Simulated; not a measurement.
**Charge state −1 of H_i (bond centre, by S) in CdS (P6_3mc)**

Wanted: the geometry of H_i (bond centre, by S) at charge −1 in CdS (P6_3mc), and the states that it brings. We take a cell of 72 host atoms with 1 H put in.

Method: plane-wave PAW DFT, r2SCAN; relaxation and single points of a defect supercell at fixed charge in a uniform background.

### Step 1. The structure

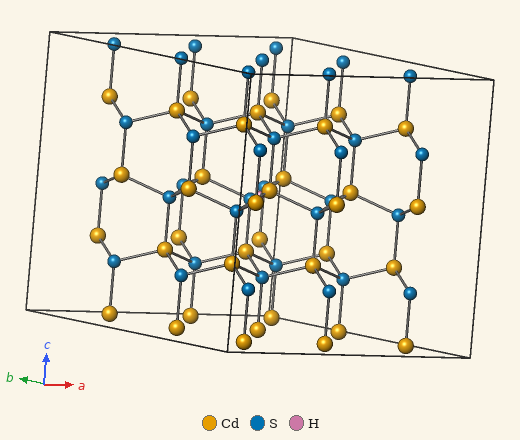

The cell as given, from a free direction (cadmium orange, sulfur blue, hydrogen pink). H lies hidden behind other atoms in this view.

The cell holds 73 atoms: 36 Cd, 36 S and 1 H. Cell: a = 12.492 Å, b = 12.492 Å, c = 13.535 Å, α = 90.0°, β = 90.0°, γ = 120.0°. It derives from CdS (space group P6_3mc). Nearest the centre at fractional (0.500, 0.333, 0.469): H73 at 0.00 Å, Cd30 at 1.27 Å, S35 at 1.27 Å, S32 at 3.20 Å, Cd33 at 3.20 Å, S27 at 3.21 Å, S3 at 3.21 Å, Cd62 at 3.21 Å. The cell carries charge −1.

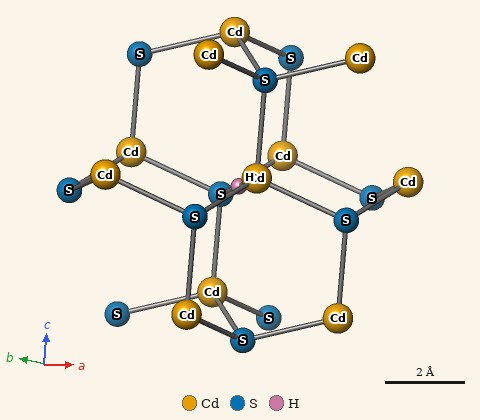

The atoms within 5 Å of the centre.

Screening for the image-charge correction: ε∞ = (6.29, 6.29, 6.38), ε0 = (9.82, 9.82, 10.49), computed on the host (DFPT, PBEsol, on the r2SCAN cell), and a cell off the functional's own equilibrium shifts the ionic part.

The cell's shortest repeat is 12.5 Å.

### Step 2. Relaxation, r2SCAN

Each atom starts 0.05 Å or so off its site in a random direction: a symmetric start keeps its symmetry, and would miss off-centre moves and Jahn–Teller distortions. Forces are taken at one point at (¼, ¼, ¼). The cell holds 1 electron more than the neutral one, with a uniform background that keeps it neutral on the whole.

qm1.relax/input.yaml reads:

```yaml
crystal:
  lattice:
    - [12.49167632, -9.0e-08, 0.0]
    - [-6.24583809, 10.81810907, 0.0]
    - [0.0, 0.0, 13.53501317]
  atoms:
    - { symbol: Cd, position: [0.22222222, 0.11111111, 0.25005262] }
    - { symbol: Cd, position: [0.11111111, 0.22222222, 5.262e-05] }
    - { symbol: S, position: [0.22222222, 0.11111111, 0.43844738] }
    - { symbol: S, position: [0.11111111, 0.22222222, 0.18844738] }
    - { symbol: Cd, position: [0.22222222, 0.11111111, 0.75005262] }
    - { symbol: Cd, position: [0.11111111, 0.22222222, 0.50005262] }
    - { symbol: S, position: [0.22222222, 0.11111111, 0.93844738] }
    - { symbol: S, position: [0.11111111, 0.22222222, 0.68844738] }
    - { symbol: Cd, position: [0.22222222, 0.44444444, 0.25005262] }
    - { symbol: Cd, position: [0.11111111, 0.55555556, 5.262e-05] }
    - { symbol: S, position: [0.22222222, 0.44444444, 0.43844738] }
    - { symbol: S, position: [0.11111111, 0.55555556, 0.18844738] }
    - { symbol: Cd, position: [0.22222222, 0.44444444, 0.75005262] }
    - { symbol: Cd, position: [0.11111111, 0.55555556, 0.50005262] }
    - { symbol: S, position: [0.22222222, 0.44444444, 0.93844738] }
    - { symbol: S, position: [0.11111111, 0.55555556, 0.68844738] }
    - { symbol: Cd, position: [0.22222222, 0.77777778, 0.25005262] }
    - { symbol: Cd, position: [0.11111111, 0.88888889, 5.262e-05] }
    - { symbol: S, position: [0.22222222, 0.77777778, 0.43844738] }
    - { symbol: S, position: [0.11111111, 0.88888889, 0.18844738] }
    - { symbol: Cd, position: [0.22222222, 0.77777778, 0.75005262] }
    - { symbol: Cd, position: [0.11111111, 0.88888889, 0.50005262] }
    - { symbol: S, position: [0.22222222, 0.77777778, 0.93844738] }
    - { symbol: S, position: [0.11111111, 0.88888889, 0.68844738] }
    - { symbol: Cd, position: [0.55555556, 0.11111111, 0.25005262] }
    - { symbol: Cd, position: [0.44444444, 0.22222222, 5.262e-05] }
    - { symbol: S, position: [0.55555556, 0.11111111, 0.43844738] }
    - { symbol: S, position: [0.44444444, 0.22222222, 0.18844738] }
    - { symbol: Cd, position: [0.55555556, 0.11111111, 0.75005262] }
    - { symbol: Cd, position: [0.44444444, 0.22222222, 0.50005262] }
    - { symbol: S, position: [0.55555556, 0.11111111, 0.93844738] }
    - { symbol: S, position: [0.44444444, 0.22222222, 0.68844738] }
    - { symbol: Cd, position: [0.55555556, 0.44444444, 0.25005262] }
    - { symbol: Cd, position: [0.44444444, 0.55555556, 5.262e-05] }
    - { symbol: S, position: [0.55555556, 0.44444444, 0.43844738] }
    - { symbol: S, position: [0.44444444, 0.55555556, 0.18844738] }
    - { symbol: Cd, position: [0.55555556, 0.44444444, 0.75005262] }
    - { symbol: Cd, position: [0.44444444, 0.55555556, 0.50005262] }
    - { symbol: S, position: [0.55555556, 0.44444444, 0.93844738] }
    - { symbol: S, position: [0.44444444, 0.55555556, 0.68844738] }
    - { symbol: Cd, position: [0.55555556, 0.77777778, 0.25005262] }
    - { symbol: Cd, position: [0.44444444, 0.88888889, 5.262e-05] }
    - { symbol: S, position: [0.55555556, 0.77777778, 0.43844738] }
    - { symbol: S, position: [0.44444444, 0.88888889, 0.18844738] }
    - { symbol: Cd, position: [0.55555556, 0.77777778, 0.75005262] }
    - { symbol: Cd, position: [0.44444444, 0.88888889, 0.50005262] }
    - { symbol: S, position: [0.55555556, 0.77777778, 0.93844738] }
    - { symbol: S, position: [0.44444444, 0.88888889, 0.68844738] }
    - { symbol: Cd, position: [0.88888889, 0.11111111, 0.25005262] }
    - { symbol: Cd, position: [0.77777778, 0.22222222, 5.262e-05] }
    - { symbol: S, position: [0.88888889, 0.11111111, 0.43844738] }
    - { symbol: S, position: [0.77777778, 0.22222222, 0.18844738] }
    - { symbol: Cd, position: [0.88888889, 0.11111111, 0.75005262] }
    - { symbol: Cd, position: [0.77777778, 0.22222222, 0.50005262] }
    - { symbol: S, position: [0.88888889, 0.11111111, 0.93844738] }
    - { symbol: S, position: [0.77777778, 0.22222222, 0.68844738] }
    - { symbol: Cd, position: [0.88888889, 0.44444444, 0.25005262] }
    - { symbol: Cd, position: [0.77777778, 0.55555556, 5.262e-05] }
    - { symbol: S, position: [0.88888889, 0.44444444, 0.43844738] }
    - { symbol: S, position: [0.77777778, 0.55555556, 0.18844738] }
    - { symbol: Cd, position: [0.88888889, 0.44444444, 0.75005262] }
    - { symbol: Cd, position: [0.77777778, 0.55555556, 0.50005262] }
    - { symbol: S, position: [0.88888889, 0.44444444, 0.93844738] }
    - { symbol: S, position: [0.77777778, 0.55555556, 0.68844738] }
    - { symbol: Cd, position: [0.88888889, 0.77777778, 0.25005262] }
    - { symbol: Cd, position: [0.77777778, 0.88888889, 5.262e-05] }
    - { symbol: S, position: [0.88888889, 0.77777778, 0.43844738] }
    - { symbol: S, position: [0.77777778, 0.88888889, 0.18844738] }
    - { symbol: Cd, position: [0.88888889, 0.77777778, 0.75005262] }
    - { symbol: Cd, position: [0.77777778, 0.88888889, 0.50005262] }
    - { symbol: S, position: [0.88888889, 0.77777778, 0.93844738] }
    - { symbol: S, position: [0.77777778, 0.88888889, 0.68844738] }
    - { symbol: H, position: [0.5, 0.333333, 0.46925] }
  host:
    repeats: [3, 3, 2]
    atoms:
      - { symbol: Cd, position: [0.66666667, 0.33333333, 0.50010523] }
      - { symbol: Cd, position: [0.33333333, 0.66666667, 0.00010523] }
      - { symbol: S, position: [0.66666667, 0.33333333, 0.87689477] }
      - { symbol: S, position: [0.33333333, 0.66666667, 0.37689477] }
total_charge: -1
basis:
  ecutwfc: 500
  xc_grid: 2
hamiltonian:
  xc: r2scan
  pseudopotentials: { kind: paw, paw: { folder: soft_1 } }
kpoints:
  mp_grid: { grid: [1, 1, 1], shift: [0.25, 0.25, 0.25] }
scf:
  occupations: { method: fixed }
  max_iter: 80
output:
  forces: true
  charged_corrections:
    epsilon: [6.29, 6.29, 6.38]
    static_epsilon: [9.82, 9.82, 10.49]
    defect_position: [0.5, 0.333333, 0.46925]
relax:
  f_tol: 0.02
  max_steps: 80
  random_displacement: { amplitude: 0.05, seed: 3054 }
checkpoint:
  write: "../qm1.relax.run"
  compress: false
  write_wavefunctions: true
  write_every: 100000
```

The run is started by

```console
dft run input.yaml --threads 9 --pin off --max-ram 37683MiB --backend cuda --events-out ev --progress --plain --runs-dir out
```

Numbers of over 12 decimals in the logs are rounded to 6 here.

Log:

```text
[... repeated set-up lines and file paths are left out, and long positions are rounded to six places ...]
Engine: dft, x86_64-unknown-linux-gnu
Pseudopotentials: kind: paw
Pseudopotential: Cd, paw, valence charge 20, recommended cutoff 500 eV (meta_gga), soft_1/Cd.paw
Pseudopotential: S, paw, valence charge 6, recommended cutoff 500 eV (meta_gga), soft_1/S.paw
Pseudopotential: H, paw, valence charge 1, recommended cutoff 500 eV (meta_gga), soft_1/H.paw
Functional definition: r2SCAN
  parameter k0 = 0.174
  parameter k1 = 0.065
  parameter a1 = 4.9479
  exchange = r2scan_x(k0 = k0, k1 = k1, a1 = a1)
  correlation = r2scan_c
device memory: the entry about to start is reckoned to put 8.6 GiB on a device that reports 51.6 GiB free
GPU FFT provider: cuFFT
GPU libraries: cuBLAS 13.8.2, cuFFT 12.4.0, cuSOLVER 12.3.4
Crystal: 73 atoms, lattice volume = 1829.072 Å³
Basis set: ecut = 500 eV, 46549 PW (Γ), exchange–correlation on 192×192×200 points (8 copies of the dense FFT grid, shifted against one another)
Bands: 563, of which v1, the nominal top of the filled ones, is band 469 counted from 1 (468 counted from 0)
Symmetry: 1 space group operations
k-points: 1
Non-local potential: Cd, projectors of the file, l = 0: 3, l = 1: 2, l = 2: 2, l = 3: 1
Non-local potential: S, projectors of the file, l = 0: 2, l = 1: 2, l = 2: 1
Non-local potential: H, projectors of the file, l = 0: 2, l = 1: 1
PAW form: soft (Blöchl's): semilocal exchange-correlation on the pseudo side does not see the compensation charge
PAW frozen core: Cd, regenerated for the run's functional (the file was generated under x = pbe(κ = 0.804, μ = 0.219515), c = pbe(β = 0.066725))
PAW frozen core: S, regenerated for the run's functional (the file was generated under x = pbe(κ = 0.804, μ = 0.219515), c = pbe(β = 0.066725))
PAW one-centre angular grid: Cd, 590 points (default); XC on 160 Gauss nodes
PAW one-centre angular grid: S, 302 points (default); XC on 160 Gauss nodes
PAW one-centre angular grid: H, 302 points (default); XC on 160 Gauss nodes
Initial density: superposition of atomic densities (chi_scale 0.1, normalization cell, long waves kept (reshape's long-wave potential 0.03 eV rms))
Initial wavefunctions: pseudopotential atomic-orbital guess
GPU buffer pool allocated for 921600 grid points (all kernels)
GPU transforms: local potential and band sums: pruned to the plane-wave sphere, on 96×96×100
Functional: x = r2scan, c = r2scan; τ floored in thin density (d = 2e-4 eV/Å³)
iter 1 solved again at ethr=1.44e-3 eV; its pass at ethr=3.10e-3 eV (dr2=1.35e1 eV) is discarded
SCF iter   1: F=—  HF=-330325.768973 eV  |F-HF|=—  |Δ(HF+E_count)|=         —  Δρ=2.94e-2  dr2=1.35e1  dr2_τ=7.02e-1  ethr=1.44e-3  ⟨swp⟩=1.0  Hψ=2458  notcnv=0  defer=90
preconditioner: auto → Resta (q_TF=auto, 2.441 Å⁻¹)  ε∞=4.3  [insulator: Δε(μ)=0.545 eV  Ē_g=12.162 eV  n_scr=442 (ndim 8)  ℏωp=22.1 eV  f_vac=0.078  ε∞_Penn≈4.3]
SCF iter   2: F=—  HF=-330325.683898 eV  |F-HF|=—  |Δ(HF+E_count)|=   8.51e-2  Δρ=1.58e-2  dr2=3.62e0  dr2_τ=2.75e-1  ethr=1.44e-3  ⟨swp⟩=3.0  Hψ=767  notcnv=0  defer=92
SCF iter   3: F=—  HF=-330326.354750 eV  |F-HF|=—  |Δ(HF+E_count)|=   6.71e-1  Δρ=4.34e-3  dr2=3.13e-1  dr2_τ=8.74e-3  ethr=3.85e-4  ⟨swp⟩=3.0  Hψ=957  notcnv=0  defer=92
SCF iter   4: F=—  HF=-330326.394463 eV  |F-HF|=—  |Δ(HF+E_count)|=   3.97e-2  Δρ=9.48e-4  dr2=1.87e-2  dr2_τ=1.02e-3  ethr=3.34e-5  ⟨swp⟩=3.0  Hψ=802  notcnv=0  defer=92
SCF iter   5: F=—  HF=-330326.411473 eV  |F-HF|=—  |Δ(HF+E_count)|=   1.70e-2  Δρ=2.99e-4  dr2=2.27e-3  dr2_τ=1.18e-4  ethr=1.99e-6  ⟨swp⟩=2.0  Hψ=908  notcnv=0  defer=92
SCF iter   6: F=—  HF=-330326.415185 eV  |F-HF|=—  |Δ(HF+E_count)|=   3.71e-3  Δρ=1.43e-4  dr2=9.70e-4  dr2_τ=2.87e-5  ethr=2.42e-7  ⟨swp⟩=2.0  Hψ=1033  notcnv=0  defer=92
SCF iter   7: F=—  HF=-330326.415108 eV  |F-HF|=—  |Δ(HF+E_count)|=   7.76e-5  Δρ=4.18e-5  dr2=4.51e-5  dr2_τ=1.89e-6  ethr=1.03e-7  ⟨swp⟩=2.0  Hψ=942  notcnv=0  defer=92
SCF iter   8: F=-330326.415125 eV  HF=-330326.415125 eV  |F-HF|=3.31e-7  |Δ(HF+E_count)|=   1.71e-5  Δρ=1.08e-5  dr2=2.74e-6  dr2_τ=1.18e-7  ethr=1.07e-9  ⟨swp⟩=5.0  Hψ=1938  notcnv=0
SCF 1 converged in 8 iterations: F = -330326.415125 eV  dr2 = 2.74e-6
  greatest PAW one-centre occupation: 1.002 electrons in one spin orbital (limit 2), on the Cd atom at site 29 (counted from 0), in its partial waves of l = 0
relax step   1: F+E_penalty+E_count = -330326.41512511 eV  Δ(F+E_penalty+E_count) = +0.000e0 eV  max|allowed force component| = 9.386e0 eV/Å  Δτ_max = 0.0000 Å  (8 SCF iters, dr2 threshold 1.00e-5 eV, accepted)
[...]
relax step   2: F+E_penalty+E_count = -330328.91340330 eV  Δ(F+E_penalty+E_count) = -2.498e0 eV  max|allowed force component| = 3.587e0 eV/Å  Δτ_max = 0.1857 Å  (7 SCF iters, dr2 threshold 1.00e-4 eV, accepted)
relax step   3: F+E_penalty+E_count = -330329.65252435 eV  Δ(F+E_penalty+E_count) = -7.391e-1 eV  max|allowed force component| = 8.504e-1 eV/Å  Δτ_max = 0.1947 Å  (7 SCF iters, dr2 threshold 1.00e-4 eV, accepted)
relax step   4: F+E_penalty+E_count = -330329.78577428 eV  Δ(F+E_penalty+E_count) = -1.332e-1 eV  max|allowed force component| = 1.303e-1 eV/Å  Δτ_max = 0.1865 Å  (7 SCF iters, dr2 threshold 4.52e-5 eV, accepted)
[...]
relax step  24: F+E_penalty+E_count = -330331.41685968 eV  Δ(F+E_penalty+E_count) = -1.405e-1 eV  max|allowed force component| = 4.782e-1 eV/Å  Δτ_max = 0.1946 Å  (5 SCF iters, dr2 threshold 1.00e-4 eV, accepted)
relax step  25: F+E_penalty+E_count = -330331.53154789 eV  Δ(F+E_penalty+E_count) = -1.147e-1 eV  max|allowed force component| = 2.068e-1 eV/Å  Δτ_max = 0.1946 Å  (5 SCF iters, dr2 threshold 1.00e-4 eV, accepted)
relax step  26: F+E_penalty+E_count = -330331.58742921 eV  Δ(F+E_penalty+E_count) = -5.588e-2 eV  max|allowed force component| = 1.289e-1 eV/Å  Δτ_max = 0.2000 Å  (7 SCF iters, dr2 threshold 8.00e-6 eV, accepted)
relax step  27: F+E_penalty+E_count = -330331.55146839 eV  Δ(F+E_penalty+E_count) = +3.596e-2 eV  max|allowed force component| = 4.704e-1 eV/Å  Δτ_max = 0.1688 Å  (7 SCF iters, dr2 threshold 3.11e-6 eV, rejected (line search))
relax step  28: F+E_penalty+E_count = -330331.60450495 eV  Δ(F+E_penalty+E_count) = -1.708e-2 eV  max|allowed force component| = 4.148e-2 eV/Å  Δτ_max = 0.0751 Å  (8 SCF iters, accepted)
[...]
relax step  29: F+E_penalty+E_count = -330331.60623672 eV  Δ(F+E_penalty+E_count) = -1.732e-3 eV  max|allowed force component| = 1.303e-2 eV/Å  Δτ_max = 0.0387 Å  (7 SCF iters, accepted)
NSCF: frozen V_eff on 1 k-points
the band table was solved once a step of the walk had ended and its energy, with any forces and stress, was formed, with the checks that follow a solve (2760 applications of the Hamiltonian). They found nothing against the state; [...]
iter 1 solved again at ethr=5.03e-12 eV; its pass at ethr=3.10e-3 eV (dr2=4.72e-8 eV) is discarded
SCF iter   1: F=—  HF=-330331.606237 eV  |F-HF|=—  |Δ(HF+E_count)|=         —  Δρ=1.23e-6  dr2=4.72e-8  dr2_τ=1.49e-9  ethr=5.03e-12  ⟨swp⟩=2.0  Hψ=2033  notcnv=0
SCF iter   2: F=-330331.606237 eV  HF=-330331.606237 eV  |F-HF|=4.37e-9  |Δ(HF+E_count)|=   5.41e-9  Δρ=7.77e-7  dr2=2.01e-8  dr2_τ=3.17e-10  ethr=5.03e-12  ⟨swp⟩=3.0  Hψ=1368  notcnv=0
SCF 30 converged in 2 iterations: F = -330331.606237 eV  dr2 = 2.01e-8
NSCF: frozen V_eff on 1 k-points
the band table was solved once a step of the walk had ended and its energy, with any forces and stress, was formed, with the checks that follow a solve (1990 applications of the Hamiltonian). They found nothing against the state; [...]
SCF converged after 2 iterations
Free energy (F): -330331.606237 eV
Harris-Foulkes:  -330331.606237 eV  (|F-HF|=4.37e-9)
Internal energy: -330331.606237 eV  (E = F + TS)
E sigma→0 (E₀):  -330331.606237 eV
Fermi energy:    6.985785 eV
--- Per-component energies (eV) ---
  E_band       = -19454.763203
  E_kinetic    = 19667.863582
  E_local      = -147110.792221  (includes V_loc(G=0)·N_el)
  E_nonlocal   = 5614.682347
  E_hartree    = 66966.960010
  E_xc         = -8383.083578
  E_vxc        = -11019.370158  (∫ρ·V_xc dr)
  E_paw        = -170604.451943  (= ΣΔE_a)
  E_vpaw       = -21228.451817  (= ΣTr[D̂ρ^β])
  E_aug_tail   = 0.000333  (compensation charges beyond the density's cutoff)
  E_vtau       = 687.385652  (kinetic-family band-sum trace: ∫τ·v_τ [+ j·A + Jᵃ·Aᵃ] dr)
  E_ewald      = -96458.501635
  E_core_change = -24.283133  (= ΣΔE_core)
  E_smearing   = -0.000000  (= −TS)
  E_closure    = 0.000000  (closes the sum)
  E_deformation_potential = -12.496106  (in the stress; not in F)
  Σ components = -330331.606237   (vs F -330331.606237, Δ=0.00e0)
--- Forces (eV/Å), atoms counted from 1 ---
  atom   1  Cd    -0.00396437    -0.00025935     0.00350272
  atom   2  Cd     0.00013034     0.00127863     0.00735940
  atom   3  S     -0.00074293     0.00217824     0.00159697
  [... 23 atoms left out ...]
  atom  27  S      0.00302985    -0.00024731     0.00472582
  atom  28  S      0.00288237    -0.00036791    -0.00192623
  [... 1 atom left out ...]
  atom  30  Cd    -0.00487844    -0.00188106     0.00120868
  [... 1 atom left out ...]
  atom  32  S     -0.00109627    -0.00378324     0.00279277
  atom  33  Cd    -0.00119754    -0.00018672    -0.00663282
  [... 1 atom left out ...]
  atom  35  S      0.00593245    -0.00311631     0.00580575
  [... 2 atoms left out ...]
  atom  38  Cd    -0.00945676     0.00543128    -0.00536165
  [... 23 atoms left out ...]
  atom  62  Cd    -0.00007251     0.00377122     0.00048864
  [... 10 atoms left out ...]
  atom  73  H     -0.00451489     0.00330519    -0.00255648
  max |Σ_I F_I| component: 7.17e-3 eV/Å
--- Charged-cell corrections in eV (Makov–Payne, q = -1.000 e, ε = [9.820, 9.820, 10.490]) ---
  F (periodic)     = -330331.606237  (uncorrected; the corrections below are reported, never added to it)
  E_corr1          = +0.166944  (monopole, q²α_M/2ε̄L, of the cell on which ε is isotropic)
  F Makov-Payne    = -330331.439293  (F + E_corr1; no measured alignment; for a localised charge, not one spread in a band: unchecked)
  no potential alignment in this run, which stands beside a crystal: run the host's input off dft write-host-input, and read the two finished runs by dft place-levels (neither reads a slab, a wire or a sheet, whose cell leaves a vacuum)
--- Band table (eV) ---
  k-point 0: bands = ["-97.8076", "-97.8074", "-97.8058", "-97.7948", [... 555 left out ...] "13.7898", "13.8076", "13.8347", "13.8759"]
--- Relaxed structure (29 steps of the walk, 28 accepted, 0 SCFs on fresh bases) ---
  F+E_penalty+E_count = -330331.60623672 eV   max|allowed force component| = 1.303e-2 eV/Å
  atoms:
    - { symbol: Cd, position: [0.223206, 0.112036, 0.257360] }
    - { symbol: Cd, position: [0.107217, 0.222106, 0.003389] }
    - { symbol: S, position: [0.233482, 0.117838, 0.444287] }
    [... 23 atoms left out ...]
    - { symbol: S, position: [0.547814, 0.098894, 0.426815] }
    - { symbol: S, position: [0.440491, 0.220763, 0.184164] }
    [... 1 atom left out ...]
    - { symbol: Cd, position: [0.477581, 0.240940, 0.505939] }
    [... 1 atom left out ...]
    - { symbol: S, position: [0.436642, 0.219902, 0.693973] }
    - { symbol: Cd, position: [0.552180, 0.444743, 0.240659] }
    [... 1 atom left out ...]
    - { symbol: S, position: [0.545326, 0.451832, 0.425950] }
    [... 2 atoms left out ...]
    - { symbol: Cd, position: [0.438757, 0.557818, 0.498170] }
    [... 23 atoms left out ...]
    - { symbol: Cd, position: [0.756255, 0.519929, 0.505813] }
    [... 10 atoms left out ...]
    - { symbol: H, position: [0.662175, 0.334436, 0.549088] }
```

It took 71 s on 1 × NVIDIA H100 80GB HBM3 with 9 threads of AMD EPYC 7R13 (Zen 3), shared host; peak memory 3 GiB.

[end of part 1 of 2]

[Logs are printed without paths, hosts, clocks, repeated set-up lines and the standing remarks that a program may print on its own settings, such as how far it seeks lower states.]

[Hosts, paths, dates, database ids (printed as entryN), source tags and the programs' standing remarks are cut or masked in the printed files.]

[A defect's name tells the site on which it was built; relaxed atoms can leave that site.]

[For some hosts the program warned that the k-mesh of the response run may be too coarse for force constants and the static dielectric constant; such warnings are not shown here.]
